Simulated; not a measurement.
## Single-point calculation of EuCu₂Sn₂

The run: single-point calculation of EuCu₂Sn₂ (C2/m, 5 atoms in the cell). Method and program: DFT PBE, scalar-relativistic, plane waves, PAW; levels and slopes on a dense k mesh at the converged density, spin-polarised.

The structure derives from a Materials Project entry. Figures and captions count atoms from 1; the log counts them from 0 in places.

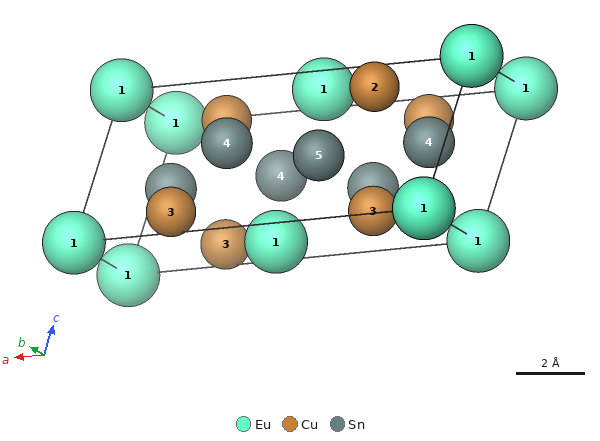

Fig. 1: The structure as given in the input (spheres-only view of the cell 2 times as large as that of the calculation, set on its symmetry axes, seen at an oblique angle; atoms are numbered from 1 in the order of the input).

**The input**
```yaml
crystal:
  lattice:
    - [5.58675659, -2.14516121, 0.0]
    - [5.58675659, 2.14516121, 0.0]
    - [-1.52458505, 0.0, 4.50565352]
  atoms:
    - { symbol: Eu, position: [0.0, 0.0, 0.0], spin: 7.0 }
    - { symbol: Cu, position: [0.25785662, 0.25785662, 0.85591815] }
    - { symbol: Cu, position: [0.74214338, 0.74214338, 0.14408185] }
    - { symbol: Sn, position: [0.64098074, 0.64098074, 0.57185733] }
    - { symbol: Sn, position: [0.35901926, 0.35901926, 0.42814267] }
basis:
  ecutwfc: 420
kpoints:
  mp_grid: { grid: [10, 10, 10] }
hamiltonian:
  xc: pbe
  pseudopotentials: { kind: paw }
scf:
  occupations: { method: gaussian, width: 0.05 }
output:
  forces: true
  eigenvalues: true
  eigenstates:
    nscf_kmesh: { grid: [16, 16, 14] }
    top_band: c6
    de_dk: true
    localisation: true
  stress: true
  populations: true
checkpoint:
  write: ck
  compress: false
  write_wavefunctions: false
  write_every: 100000
magnetization:
  spin_polarized: true
```

Machine: 2 threads of Arm Neoverse N1, 98 GiB of memory available, shared host.

Run as:
```bash
dft run input.yaml --threads 2 --pin off --max-ram 5120MiB --backend cpu --events-out ev --progress --plain --runs-dir out
```

**Log**
```
Eu: projections on atomic orbitals take those of the free atom [Kr 4d10] 4f7 5s2 5p6 5d0 6s2, of charge +0.00 (hamiltonian.pseudopotentials.projection_atoms); the dataset's partial waves leave at most 1.0e-3 of an orbital's norm unspanned inside its sphere
Engine: dft, aarch64-unknown-linux-gnu
Pseudopotentials: kind: paw
Pseudopotential: Eu, paw, valence charge 17, recommended cutoff 420 eV (normal), Eu.paw
Pseudopotential: Cu, paw, valence charge 19, recommended cutoff 420 eV (normal), Cu.paw
Pseudopotential: Sn, paw, valence charge 14, recommended cutoff 420 eV (normal), Sn.paw
Functional definition: PBE
  parameter kappa = 0.804
  parameter beta = 0.06672455060314922
  exchange = pbe_x(kappa = kappa, mu = beta*pi^2/3)
  correlation = pbe_c(beta = beta)
Crystal: 5 atoms, lattice volume = 107.996 Å³
Basis set: ecut = 420 eV, 2101 PW (Γ), exchange–correlation on 90×90×64 points (8 copies of the dense FFT grid, shifted against one another)
Bands: 54, of which v1, the nominal top of the filled ones, is band 42 counted from 1 (41 counted from 0)
Symmetry: 4 space group operations
Space group: C2/m (ITA 12), of the structure as read, at distance tolerance 4.8e-5 Å
Magnetic group: BNS 12.58 (UNI 65), of the structure as read, at distance tolerance 4.8e-5 Å
k-points: 282 of 1000
Non-local potential: Eu, projectors of the file, l = 0: 3, l = 1: 2, l = 2: 2, l = 3: 3
Non-local potential: Cu, projectors of the file, l = 0: 3, l = 1: 2, l = 2: 3, l = 3: 1
Non-local potential: Sn, projectors of the file, l = 0: 2, l = 1: 2, l = 2: 2, l = 3: 2
PAW form: soft (Blöchl's): semilocal exchange-correlation on the pseudo side does not see the compensation charge
PAW one-centre angular grid: Eu, 590 points (default); XC on 64 Gauss nodes
PAW one-centre angular grid: Cu, 590 points (default); XC on 64 Gauss nodes
PAW one-centre angular grid: Sn, 590 points (default); XC on 64 Gauss nodes
Initial density: superposition of atomic densities (chi_scale 0.1, normalization cell)
Starting moments: Σ|m| = 7 μB on 1 of 5 sites
Initial wavefunctions: pseudopotential atomic-orbital guess
Functional: x = pbe(κ = 0.804, μ = 0.2195149727645171), c = pbe(β = 0.06672455060314922)
SCF iter   1: F=—  HF=-34069.144640 eV  |F-HF|=—  |Δ(HF+E_count)|=         —  Δρ=1.03e-1 (↑1.03e-1 ↓9.51e-2)  dr2=3.06e1  dr2_m=4.04e-1  M=6.759 μB ∫|m|=7.050 μB  β_m=0.30  ethr=3.10e-3  ⟨swp⟩=6.3  Hψ=114298  notcnv=0  defer=18
Mixer restart at iter 1: flushing history
preconditioner: auto → Kerker (q_TF=auto, 2.611 Å⁻¹)  [metal: Δε(μ)=0.002 eV  Ē_g=13.308 eV  σ=0.050 eV  W_gap=0.02  n_scr=32 (ndim 8)  ℏωp=28.8 eV  f_vac=0.000  D(μ)=7.43/eV (n_scr^D=82)]
spin=Collinear: Kerker preconditioning applied to the charge; magnetization (m = ρ↑ − ρ↓) channel mixes plain (no charge-response kernel on spin).
SCF iter   2: F=—  HF=-34067.700366 eV  |F-HF|=—  |Δ(HF+E_count)|=    1.44e0  Δρ=3.22e-2 (↑3.22e-2 ↓2.97e-2)  dr2=1.71e0  dr2_m=1.21e-1  M=6.686 μB ∫|m|=6.854 μB  β_m=0.27  ethr=3.10e-3  ⟨swp⟩=3.1  Hψ=77532  notcnv=0  defer=2060
SCF iter   3: F=—  HF=-34066.864226 eV  |F-HF|=—  |Δ(HF+E_count)|=   8.36e-1  Δρ=1.67e-2 (↑1.67e-2 ↓1.22e-2)  dr2=4.53e-1  dr2_m=9.55e-2  M=6.709 μB ∫|m|=6.898 μB  β_m=0.43  ethr=2.06e-3  ⟨swp⟩=2.1  Hψ=62700  notcnv=0  defer=2046
SCF iter   4: F=—  HF=-34066.939853 eV  |F-HF|=—  |Δ(HF+E_count)|=   7.56e-2  Δρ=1.11e-2 (↑1.11e-2 ↓7.35e-3)  dr2=2.44e-1  dr2_m=2.61e-2  M=6.753 μB ∫|m|=6.938 μB  β_m=0.71  ethr=5.45e-4  ⟨swp⟩=2.2  Hψ=50103  notcnv=0  defer=1985
SCF iter   5: F=—  HF=-34067.116206 eV  |F-HF|=—  |Δ(HF+E_count)|=   1.76e-1  Δρ=6.11e-3 (↑6.11e-3 ↓5.64e-3)  dr2=1.07e-1  dr2_m=3.63e-4  M=6.820 μB ∫|m|=6.978 μB  β_m=0.84  ethr=2.94e-4  ⟨swp⟩=3.4  Hψ=60450  notcnv=0  defer=2000
SCF iter   6: F=—  HF=-34067.113183 eV  |F-HF|=—  |Δ(HF+E_count)|=   3.02e-3  Δρ=4.66e-3 (↑4.66e-3 ↓3.01e-3)  dr2=5.16e-2  dr2_m=2.25e-3  M=6.863 μB ∫|m|=7.015 μB  β_m=0.76  ethr=1.29e-4  ⟨swp⟩=2.4  Hψ=43075  notcnv=0  defer=2040
SCF iter   7: F=—  HF=-34067.111679 eV  |F-HF|=—  |Δ(HF+E_count)|=   1.50e-3  Δρ=5.47e-4 (↑5.15e-4 ↓5.47e-4)  dr2=1.95e-3  dr2_m=1.44e-5  M=6.878 μB ∫|m|=7.026 μB  β_m=0.85  ethr=6.22e-5  ⟨swp⟩=2.7  Hψ=56132  notcnv=0  defer=2040
SCF iter   8: F=—  HF=-34067.111787 eV  |F-HF|=—  |Δ(HF+E_count)|=   1.08e-4  Δρ=3.78e-4 (↑3.78e-4 ↓3.62e-4)  dr2=6.53e-4  dr2_m=3.92e-6  M=6.875 μB ∫|m|=7.025 μB  β_m=0.89  ethr=2.35e-6  ⟨swp⟩=2.0  Hψ=54579  notcnv=0  defer=2039
SCF iter   9: F=—  HF=-34067.111707 eV  |F-HF|=—  |Δ(HF+E_count)|=   8.01e-5  Δρ=1.51e-4 (↑1.51e-4 ↓9.42e-5)  dr2=6.62e-5  dr2_m=2.63e-6  M=6.872 μB ∫|m|=7.022 μB  β_m=0.95  ethr=7.86e-7  ⟨swp⟩=2.0  Hψ=45108  notcnv=0  defer=2038
SCF iter  10: F=—  HF=-34067.111289 eV  |F-HF|=—  |Δ(HF+E_count)|=   4.18e-4  Δρ=5.00e-5 (↑5.00e-5 ↓3.97e-5)  dr2=1.13e-5  dr2_m=2.08e-7  M=6.872 μB ∫|m|=7.022 μB  β_m=0.97  ethr=7.97e-8  ⟨swp⟩=2.0  Hψ=41471  notcnv=0  defer=2038
SCF iter  11: F=—  HF=-34067.111291 eV  |F-HF|=—  |Δ(HF+E_count)|=   2.22e-6  Δρ=2.54e-5 (↑2.54e-5 ↓2.09e-5)  dr2=3.56e-6  dr2_m=2.88e-8  M=6.871 μB ∫|m|=7.021 μB  β_m=0.99  ethr=1.36e-8  ⟨swp⟩=2.0  Hψ=49081  notcnv=0  defer=2038
SCF iter  12: F=—  HF=-34067.111291 eV  |F-HF|=—  |Δ(HF+E_count)|=   5.60e-7  Δρ=1.44e-5 (↑1.44e-5 ↓1.30e-5)  dr2=5.33e-7  dr2_m=7.23e-9  M=6.871 μB ∫|m|=7.021 μB  β_m=0.89  ethr=4.29e-9  ⟨swp⟩=2.0  Hψ=44876  notcnv=0  defer=2038
SCF iter  13: F=—  HF=-34067.111291 eV  |F-HF|=—  |Δ(HF+E_count)|=   2.34e-8  Δρ=9.21e-6 (↑9.21e-6 ↓6.39e-6)  dr2=1.81e-7  dr2_m=9.69e-9  M=6.871 μB ∫|m|=7.021 μB  β_m=0.82  ethr=6.42e-10  ⟨swp⟩=2.0  Hψ=51464  notcnv=0  defer=2038
SCF iter  14: F=—  HF=-34067.111291 eV  |F-HF|=—  |Δ(HF+E_count)|=   4.33e-8  Δρ=6.93e-6 (↑6.93e-6 ↓1.26e-6)  dr2=6.61e-8  dr2_m=1.02e-8  M=6.871 μB ∫|m|=7.022 μB  β_m=0.70  ethr=2.18e-10  ⟨swp⟩=2.0  Hψ=40887  notcnv=0  defer=2038
SCF iter  15: F=—  HF=-34067.111291 eV  |F-HF|=—  |Δ(HF+E_count)|=   2.42e-8  Δρ=2.10e-6 (↑2.10e-6 ↓7.69e-7)  dr2=7.44e-9  dr2_m=1.11e-9  M=6.871 μB ∫|m|=7.022 μB  β_m=0.59  ethr=7.97e-11  ⟨swp⟩=2.0  Hψ=49382  notcnv=0  defer=2038
SCF iter  16: F=—  HF=-34067.111291 eV  |F-HF|=—  |Δ(HF+E_count)|=   4.44e-9  Δρ=8.50e-7 (↑8.50e-7 ↓3.23e-7)  dr2=1.28e-9  dr2_m=1.83e-10  M=6.871 μB ∫|m|=7.022 μB  β_m=0.79  ethr=8.97e-12  ⟨swp⟩=1.9  Hψ=33566  notcnv=0  defer=2038
SCF iter  17: F=—  HF=-34067.111291 eV  |F-HF|=—  |Δ(HF+E_count)|=  4.51e-10  Δρ=3.05e-7 (↑3.05e-7 ↓1.28e-7)  dr2=1.79e-10  dr2_m=2.03e-11  M=6.871 μB ∫|m|=7.022 μB  β_m=0.90  ethr=1.54e-12  ⟨swp⟩=2.7  Hψ=47877  notcnv=0  defer=2038
SCF iter  18: F=—  HF=-34067.111291 eV  |F-HF|=—  |Δ(HF+E_count)|=  2.91e-11  Δρ=4.81e-8 (↑4.81e-8 ↓4.50e-8)  dr2=1.75e-11  dr2_m=1.12e-13  M=6.871 μB ∫|m|=7.022 μB  β_m=0.95  ethr=1.00e-12  ⟨swp⟩=2.0  Hψ=38682  notcnv=0  defer=2038
SCF iter  19: F=—  HF=-34067.111291 eV  |F-HF|=—  |Δ(HF+E_count)|=  7.28e-12  Δρ=3.03e-8 (↑3.03e-8 ↓2.82e-8)  dr2=4.18e-12  dr2_m=4.59e-14  M=6.871 μB ∫|m|=7.022 μB  β_m=0.97  ethr=1.00e-12  ⟨swp⟩=1.0  Hψ=30456  notcnv=0  defer=2038
SCF iter  20: F=-34067.111291 eV  HF=-34067.111291 eV  |F-HF|=1.46e-11  |Δ(HF+E_count)|=  7.28e-12  Δρ=5.27e-8 (↑5.27e-8 ↓5.32e-9)  dr2=3.46e-12  dr2_m=6.79e-13  M=6.871 μB ∫|m|=7.022 μB  ethr=1.00e-12  ⟨swp⟩=11.9  Hψ=162819  notcnv=0
SCF 1 converged in 20 iterations: F = -34067.111291 eV  dr2 = 3.46e-12
  greatest PAW one-centre occupation: 1.000 electrons in one spin orbital (limit 2), on the Cu atom at site 2 (counted from 0), in its partial waves of l = 0
```

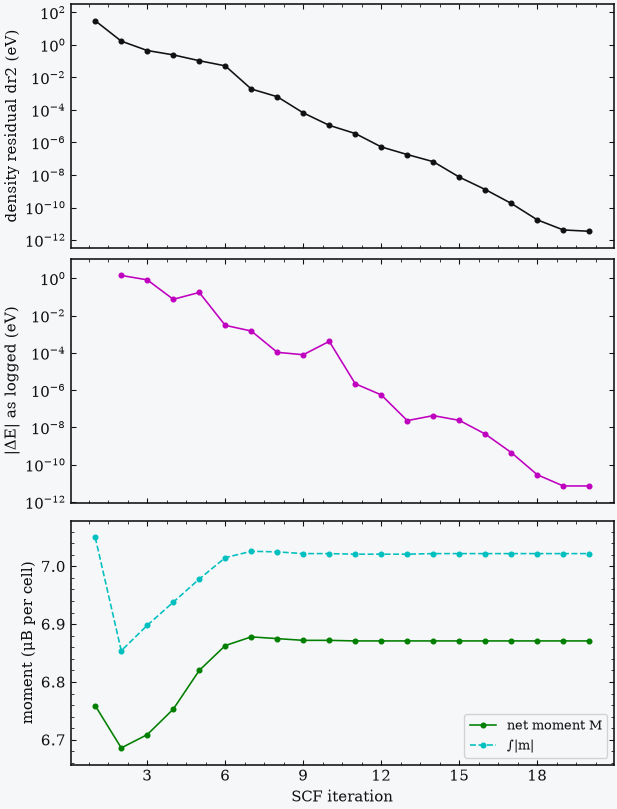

Fig. 2: Convergence of the self-consistent field: density residual dr2, size of the energy change and magnetic moment against the SCF iteration. The residual falls at every step. The net moment goes from 6.8 to 6.9 μB per cell.

```
NSCF: frozen V_eff on 962 k-points
SCF converged after 20 iterations
Magnetization: 6.8713 μB (44.9357 up, 38.0643 down)
Absolute magnetization: 7.0259 μB (∫|ρ↑−ρ↓|, with the PAW one-centre terms)
Spin contamination: 0.0788 ħ² per cell (⟨S²⟩ above its minimum at these occupations)
Per-site moments (μB) at R_I (Å): [(6.733336263445881, 1.3068232584840662), (-0.008984827518346014, 1.0649832147859084), (-0.008984827518345995, 1.0649832147859084), (-0.011021411981627649, 1.0688352627812212), (-0.011021411981627368, 1.0688352627812214)]
Free energy (F): -34067.111291 eV
Harris-Foulkes:  -34067.111291 eV  (|F-HF|=1.46e-11)
Internal energy: -34067.107379 eV  (E = F + TS)
E sigma→0 (E₀):  -34067.109335 eV
Entropy (-TS):   -0.003912 eV (-0.782 meV/atom)
Fermi energy:    12.660580 eV
--- Per-component energies (eV) ---
  E_band       = -970.320912
  E_kinetic    = 1330.034472
  E_local      = -14326.367900  (includes V_loc(G=0)·N_el)
  E_nonlocal   = 1184.006218
  E_hartree    = 6655.362584
  E_xc         = -1123.068941
  E_vxc        = -628.697837  (∫ρ·V_xc dr)
  E_paw        = -17988.131193  (= ΣΔE_a)
  E_vpaw       = -1840.021666  (= ΣTr[D̂ρ^β])
  E_aug_tail   = 0.000561  (compensation charges beyond the density's cutoff)
  E_ewald      = -9798.943178
  E_smearing   = -0.003912  (= −TS)
  E_closure    = 0.000000  (closes the sum)
  Σ components = -34067.111291   (vs F -34067.111291, Δ=0.00e0)
--- Forces (eV/Å), atoms counted from 1 ---
  atom   1  Eu     0.00000000     0.00000000     0.00000000
  atom   2  Cu     0.00930833     0.00000000    -0.01183156
  atom   3  Cu    -0.00930833     0.00000000     0.01183156
  atom   4  Sn    -0.08970950     0.00000000    -0.15455292
  atom   5  Sn     0.08970950     0.00000000     0.15455292
  max |Σ_I F_I| component: 0.00e0 eV/Å
--- Stress (GPa, compression-positive) ---
        0.933500       0.000000      -0.369359
        0.000000       1.583018       0.000000
       -0.369359       0.000000       2.119855
  P = ⅓ Tr σ = 1.5455 GPa (15.455 kbar)
--- Band table (eV; the first three rows and the last of 564) ---
  k-point 0 ↑: bands = ["-100.1730", "-100.1691", "-57.5835", "-57.5740", "-57.5563", "-57.5232", "-57.5085", "-57.5072", "-28.5715", "-8.5335", "-8.4654", "-8.4469", "-8.4305", "-8.3814", "-8.3761", "-8.3731", "-8.3645", "-8.3471", "-8.3448", "-7.3385", "-7.2883", "-7.2624", "2.6420", "6.6260", "8.0781", "9.1106", "9.1147", "9.1378", "9.2512", "9.5792", "9.6896", "9.8963", "9.9273", "9.9932", "10.1962", "11.3453", "11.4833", "11.8181", "12.3484", "12.3640", "12.4192", "12.4256", "12.4516", "12.4684", "12.6470", "12.8401", "14.7529", "14.9919", "15.5617", "15.6612", "15.7796", "16.6182", "17.6051", "17.9019"]
  k-point 1 ↑: bands = ["-100.1730", "-100.1691", "-57.5835", "-57.5740", "-57.5563", "-57.5232", "-57.5085", "-57.5072", "-28.5714", "-8.5334", "-8.4650", "-8.4465", "-8.4306", "-8.3812", "-8.3763", "-8.3729", "-8.3657", "-8.3472", "-8.3437", "-7.3430", "-7.2898", "-7.2612", "2.7155", "6.5402", "8.1538", "9.0672", "9.0724", "9.1394", "9.1593", "9.5441", "9.7775", "9.8900", "9.8980", "9.9738", "10.2512", "10.8218", "11.6020", "12.0557", "12.3584", "12.3762", "12.4212", "12.4312", "12.4517", "12.4648", "12.4935", "13.3395", "14.3630", "14.9290", "15.3244", "16.1508", "16.3664", "16.6709", "17.4737", "17.8731"]
  k-point 2 ↑: bands = ["-100.1730", "-100.1691", "-57.5835", "-57.5741", "-57.5563", "-57.5232", "-57.5085", "-57.5072", "-28.5713", "-8.5334", "-8.4641", "-8.4452", "-8.4307", "-8.3807", "-8.3767", "-8.3725", "-8.3688", "-8.3475", "-8.3407", "-7.3552", "-7.2931", "-7.2580", "2.9285", "6.3000", "8.3312", "8.8268", "8.9582", "9.0483", "9.2002", "9.4957", "9.7991", "9.8079", "9.9327", "9.9383", "10.2116", "10.5254", "11.8868", "11.9983", "12.3843", "12.3999", "12.4057", "12.4383", "12.4511", "12.4661", "12.4983", "13.8610", "14.1219", "14.9441", "15.3154", "16.4883", "16.7736", "17.1878", "17.2273", "17.9666"]
  k-point 281 ↓: bands = ["-100.1773", "-100.1733", "-57.5883", "-57.5786", "-57.5607", "-57.5277", "-57.5126", "-57.5110", "-25.5254", "-8.5598", "-8.5034", "-8.4614", "-8.4091", "-8.3933", "-8.3700", "-8.3609", "-8.3524", "-8.3432", "-8.3272", "-5.1421", "-5.0654", "-4.9787", "4.4778", "4.5603", "7.9158", "8.4702", "8.9603", "9.1976", "9.3204", "9.5881", "9.6068", "9.7068", "9.8671", "9.8853", "10.0864", "10.3571", "12.8437", "13.9938", "14.0039", "14.0739", "15.8213", "16.1172", "16.4351", "16.6245", "16.8277", "16.8987", "17.0311", "17.0620", "17.0861", "17.2479", "17.2656", "17.4790", "18.4446", "18.7602"]
--- Löwdin populations: 5 sites ---
  site symbol       q [e]    m [muB]
     0     Eu     17.0836     6.9536
     1     Cu     18.4353    -0.0088
     2     Cu     18.4353    -0.0088
     3     Sn     14.3604    -0.0347
     4     Sn     14.3604    -0.0347
  spilling = 0.003917 (of n_electrons = 83.000000)
--- Fermi surface from the table of eigenstates, both spin states counted (twice the sheets' area in a run without spin) ---
  How far the three rows differ hints at the mesh's error and does not bound it.
  reading                E - E_F (eV)   area (Å⁻²)  resistivity times mean free path along x, y, z (Ω·m²), under one mean free path over the surface
  by tetrahedra                0.0021       22.079  1.2621e-15  1.3864e-15  1.5384e-15
  by the states' slopes       -0.0032       22.196  1.2787e-15  1.4239e-15  1.4493e-15
  on every second point        0.0136       20.690  1.2942e-15  1.4136e-15  1.8447e-15
```

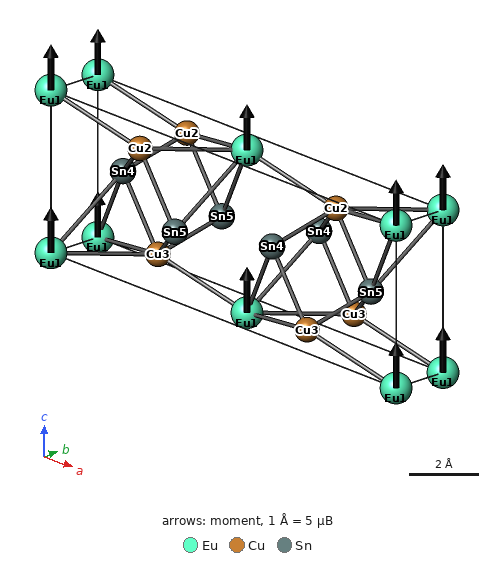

Fig. 3: Magnetic moments of the sites as black arrows (ball-and-stick view of the cell 2 times as large as that of the calculation, set on its symmetry axes, seen slightly off an axis; atoms are numbered from 1 in the order of the input); small moments hardly show. The run is collinear, so the axis drawn is arbitrary. Site moments: Eu1 (6.73 μB). They are counted near the atoms and needn't add up to the moment of the cell.

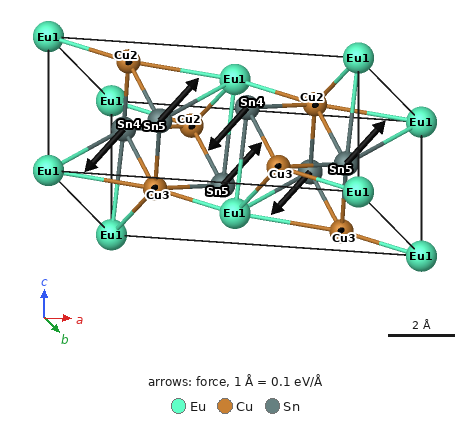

Fig. 4: Forces on the atoms as black arrows (ball-and-stick view of the cell 2 times as large as that of the calculation, set on its symmetry axes, seen at an oblique angle; atoms are numbered from 1 in the order of the input). The largest act on Sn4, Sn5 (0.18 eV/Å). The geometry is not a stationary point of this energy.

**Results in brief**

| quantity | value |
| --- | --- |
| outcome | converged |
| space group (tolerance 0.01 Å) | C2/m (12) |
| electrons treated | 83 |
| free energy | −34067.1113 eV |
| Fermi energy | 12.661 eV |
| net moment of the cell | 6.87 μB |
| integrated absolute moment | 7.03 μB |
| pressure | 1.55 GPa |
| largest force (length of the vector) | 0.179 eV/Å |
| wall time | 15 min (CPU time 29 min) |
| peak memory | 3.8 GiB |
